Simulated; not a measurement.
# Ta₂CS₂: what Al Kα photoemission sees of the valence band

Ta₂CS₂, trigonal, space group P3̄m1 (No. 164), a = 3.287 Å and c = 8.824 Å. Calculated with the r²SCAN functional (a plane-wave cutoff of 500 eV and 12 × 12 × 6 k-points); the density of states was taken on 18 × 18 × 6 k-points. Each shell's density of states is weighted with its atomic cross section and its angular factor (unpolarised light, analyser at 60°) and broadened (Gaussian of 0.6 eV, Lorentzian of 0.05 eV growing by 0.08 eV per eV of depth).

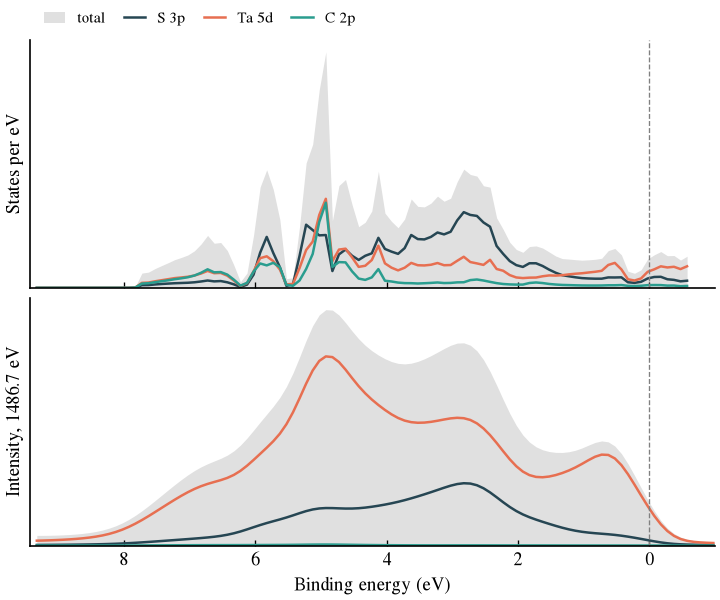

Of the filled states in the plot 33 % are Ta 5d, but they give 74 % of the intensity that these states yield at 1486.7 eV, since their cross section per electron is the larger one. In the plot the spectrum peaks at 0.7 eV (Ta 5d, 87 %), 2.8 eV (Ta 5d, 63 %) and 4.9 eV (Ta 5d, 80 %). Another strong line lies outside the plot: S 3s at 13.4 eV.

The levels are Kohn–Sham ones, so measured peaks can lie elsewhere, and satellites and background are missing. Spin–orbit coupling is left out; with Ta it would split and shift some states. Whether Ta₂CS₂ takes this structure at room conditions isn't tested here.

Cost of the run (SCF, fields at the nuclei and DOS, r2SCAN, Ta2CS2, 5 atoms, k-mesh 12×12×6, cutoff 500 eV, dense mesh 18×18×6): 34 s of wall time on 4 threads of AMD EPYC 7R13 (Zen 3), shared host.
